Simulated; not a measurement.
# Re: 7 runs along one coordinate

System: Re (P6₃/mmc, 2 atoms in the cell).
Method: Kohn-Sham DFT of a periodic cell, wPBEh, built-in PAW, no spin polarisation.

The 7 runs differ only in the geometry, by an even scaling of the cell at fixed fractional positions. The structure derives from an entry of the Crystallography Open Database.

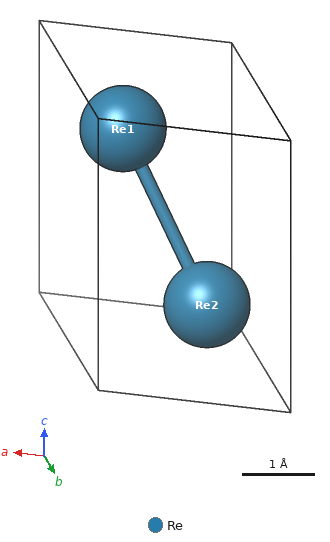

Figure 1. The structure of run 4 (ball-and-stick view of the cell of the calculation, seen at an oblique angle; atoms are numbered from 1 in the order of the input).

**Input of run 4**
```yaml
crystal:
  lattice:
    - [2.7608, 0.0, 0.0]
    - [-1.3804, 2.3909229348, 0.0]
    - [0.0, 0.0, 4.4582]
  atoms:
    - { symbol: Re, position: [0.6666666667, 0.3333333333, 0.75] }
    - { symbol: Re, position: [0.3333333333, 0.6666666667, 0.25] }
hamiltonian:
  xc: wpbeh
  pseudopotentials: { kind: paw }
kpoints:
  mp_grid: { grid: [6, 6, 3] }
scf:
  occupations: { method: fermi_dirac, width: 0.05 }
output:
  forces: true
  stress: true
  eigenvalues: true
```

Command:
```bash
dft run input.yaml --threads 2 --pin off --max-ram 5632MiB --backend cpu --events-out ev --progress --plain --runs-dir out
```

Run 6 differs from it as follows:
```diff
-    - [2.7608, 0.0, 0.0]
-    - [-1.3804, 2.3909229348, 0.0]
-    - [0.0, 0.0, 4.4582]
+    - [2.7971304821, 0.0, 0.0]
+    - [-1.398565241, 2.4223860552, 0.0]
+    - [0.0, 0.0, 4.5168672541]
```

**Results, with one run withheld**

```tsv
run	volume per atom (Å³)	free energy per atom, from the lowest run given (meV)	pressure (GPa)
1	13.831	67.20	27.09
2	14.125	27.25	16.62
3	14.420	5.45	7.23
4	14.714	0.00	−1.19
5	15.008	9.31	−8.74
6	15.303	?	?
7	15.597	65.83	−21.56
```

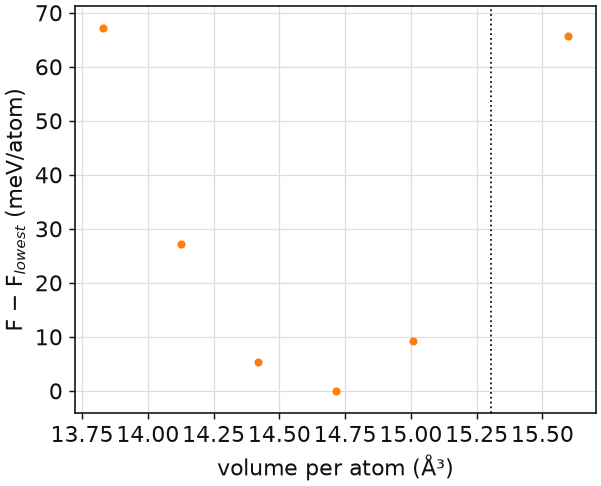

Figure 2. Free energy per atom of the runs given; the dotted line marks run 6.

Fit the runs given and predict run 6.

A cubic polynomial in V^(−2/3) (the Birch–Murnaghan form), fitted to the 6 runs given, misses them by at most 0.05 meV per atom. With x = V^(−2/3) − 0.16743 Å⁻², it reads F = 0.35695 + 1679.8 x + 1.4965e+06 x² + 2.0413e+06 x³ (meV per atom). At run 6 it gives 31.71 meV per atom, and the run itself gives 31.64. The slope of the fit gives a pressure −dF/dV of −15.51 GPa there, and the run prints −15.51 GPa. The fit has its minimum at 14.670 Å³ per atom, where V d²F/dV² gives 404 GPa. Cell shape and fractional positions are held, so this is the stiffness under even scaling; the relaxed bulk modulus wasn't computed.

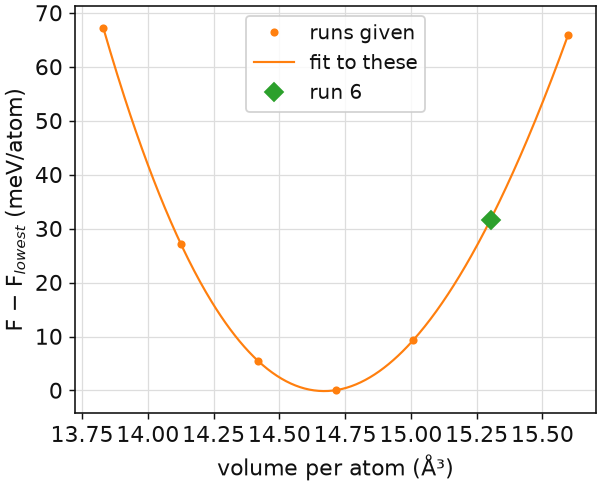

Figure 3. The fit and the withheld run.

**Output, shortened to warnings, some set-up lines, iterations and results (run 6)**
```
Warning: output.stress: scf.convergence.dr2_threshold = 1e-7 eV (the SCF's general default) is looser than the 2e-10 eV advised for a printed stress (1e-10 eV for each atom of the cell: 2). What an SCF threshold leaves in a stress goes as its square root, and in the free energy as the threshold itself, and one threshold admits the most on a small cell: of the crystals measured, under no hybrid …
Warning: output.stress: scf.exx.energy_threshold = 1e-6 eV is looser than the 2e-8 eV advised for a stress under a hybrid functional (1e-8 eV for each atom of the cell: 2). Every SCF of the exchange loop can meet its threshold on dr2 while the loop round them stops early: no threshold on dr2 bounds what that leaves in the stress. Set scf.exx.energy_threshold to 2e-8 eV or tighter. The threshold …
Basis set: ecut = 420 eV, 603 PW (Γ), exchange–correlation on 40×40×64 points (8 copies of the dense FFT grid, shifted against one another)
Symmetry: 24 space group operations
k-points: 14 of 108
Initial density: superposition of atomic densities (neutral atoms: chi_scale 0, normalization atom), corrected by the library's trained network
[...]
SCF iter   1: F=—  HF=-21715.528242 eV  |F-HF|=—  |Δ(HF+E_count)|=         —  Δρ=1.02e-2  dr2=1.91e-2  ethr=1.77e-3  ⟨swp⟩=5.1  Hψ=1000  notcnv=0
SCF iter   2: F=—  HF=-21715.526169 eV  |F-HF|=—  |Δ(HF+E_count)|=   2.07e-3  Δρ=5.67e-3  dr2=5.59e-3  ethr=6.37e-5  ⟨swp⟩=3.1  Hψ=562  notcnv=0
SCF iter   3: F=—  HF=-21715.525728 eV  |F-HF|=—  |Δ(HF+E_count)|=   4.42e-4  Δρ=6.27e-4  dr2=8.13e-5  ethr=2.69e-7  ⟨swp⟩=2.8  Hψ=1231  notcnv=0
SCF iter   4: F=—  HF=-21715.525720 eV  |F-HF|=—  |Δ(HF+E_count)|=   7.99e-6  Δρ=2.44e-4  dr2=1.37e-5  ethr=2.69e-7  ⟨swp⟩=3.1  Hψ=675  notcnv=0
SCF iter   5: F=—  HF=-21715.525714 eV  |F-HF|=—  |Δ(HF+E_count)|=   5.19e-6  Δρ=8.07e-5  dr2=1.44e-6  ethr=4.58e-8  ⟨swp⟩=3.0  Hψ=571  notcnv=0
[... 7 lines ...]
SCF 2 stopped early in 4 iterations: F = -21717.514143 eV  dr2 = 3.89e-6
SCF iter   1: F=—  HF=-21717.514283 eV  |F-HF|=—  |Δ(HF+E_count)|=         —  Δρ=1.58e-4  dr2=1.63e-6  ethr=4.52e-7  ⟨swp⟩=3.6  Hψ=639  notcnv=0
SCF iter   2: F=—  HF=-21717.514283 eV  |F-HF|=—  |Δ(HF+E_count)|=   8.23e-8  Δρ=7.84e-5  dr2=4.05e-7  ethr=5.33e-9  ⟨swp⟩=3.8  Hψ=598  notcnv=0
SCF iter   3: F=-21717.514283 eV  HF=-21717.514283 eV  |F-HF|=2.79e-9  |Δ(HF+E_count)|=   1.71e-7  Δρ=4.68e-6  dr2=5.82e-9  ethr=1.32e-9  ⟨swp⟩=3.4  Hψ=545  notcnv=0
SCF 3 converged in 3 iterations: F = -21717.514283 eV  dr2 = 5.82e-9
  Residual-converged pass: ⟨swp⟩=3.5  Hψ=667  notcnv=0  max |occ|·‖R‖ = 2.4e-6 eV (tolerance 2.4e-6 eV)  dr2=5.48e-9  dr2_onsite=2.13e-10  max |Δocc| = 8.9e-10
hybrid outer 2: dexx = +9.231e-7 eV, tail = 2.81e-8 eV, Δε = 1.86e-3 eV (about 6.46e-5 eV left of the loop's levels)
hybrid SCF converged: 2 outer / 7 inner (+7 warm-up), last move |dexx| = 9.23e-7 eV, tail = 2.81e-8 eV
Stability not checked: this state was not tested for a lower state beside it, because the functional holds exact exchange (a hybrid, or Hartree-Fock), whose exchange loop this test does not read (fock_operator; see scf.lower_state_search)
Free energy (F): -21717.514283 eV
Frozen-core exchange: fock
Harris-Foulkes:  -21717.514283 eV  (|F-HF|=2.79e-9)
Internal energy: -21717.491794 eV  (E = F + TS)
E sigma→0 (E₀):  -21717.503038 eV
Entropy (-TS):   -0.022489 eV (-11.245 meV/atom)
Fermi energy:    22.556512 eV
--- Per-component energies (eV) ---
  E_band       = -232.903104
  E_kinetic    = 1073.447545
  E_local      = -1565.759499  (includes V_loc(G=0)·N_el)
  E_nonlocal   = 97.786303
  E_hartree    = 553.955118
  E_xc         = -635.149715
  E_vxc        = -476.441225  (∫ρ·V_xc dr)
  E_exx        = -90.367074  (= α·E_x^exact, valence–valence)
  E_paw        = -17377.022352  (= ΣΔE_a)
  E_vpaw       = -289.114484  (= ΣTr[D̂ρ^β])
  E_aug_tail   = -0.000152  (compensation charges beyond the density's cutoff)
  E_ewald      = -3768.997441
  E_core_change = -5.384530  (= ΣΔE_core)
  E_smearing   = -0.022489  (= −TS)
  E_closure    = 0.000004  (closes the sum)
  Σ components = -21717.514283   (vs F -21717.514283, Δ=-3.64e-12)
--- Forces (eV/Å), atoms counted from 1 ---
  atom   1  Re    -0.00000000    -0.00000000     0.00000000
  atom   2  Re     0.00000000     0.00000000    -0.00000000
  max |Σ_I F_I| component: 2.78e-17 eV/Å
--- Stress (GPa, compression-positive) ---
      -12.380775       0.000000       0.000000
        0.000000     -12.380775      -0.000000
        0.000000      -0.000000     -21.756030
  P = ⅓ Tr σ = -15.5059 GPa (-155.059 kbar)
```

The program warns: the exchange loop's threshold is looser than advised for the stress; the SCF threshold is looser than advised for the printed stress. Spin–orbit coupling is left out, which matters for Re.

Cost: 7 timed runs behind this (wPBEh single point; inputs of 2 atoms) took 8.2 to 8.9 s of wall time each (median 8.4 s), on 2 threads of Arm Neoverse V1. The hosts were shared with other jobs. The program was a development build.
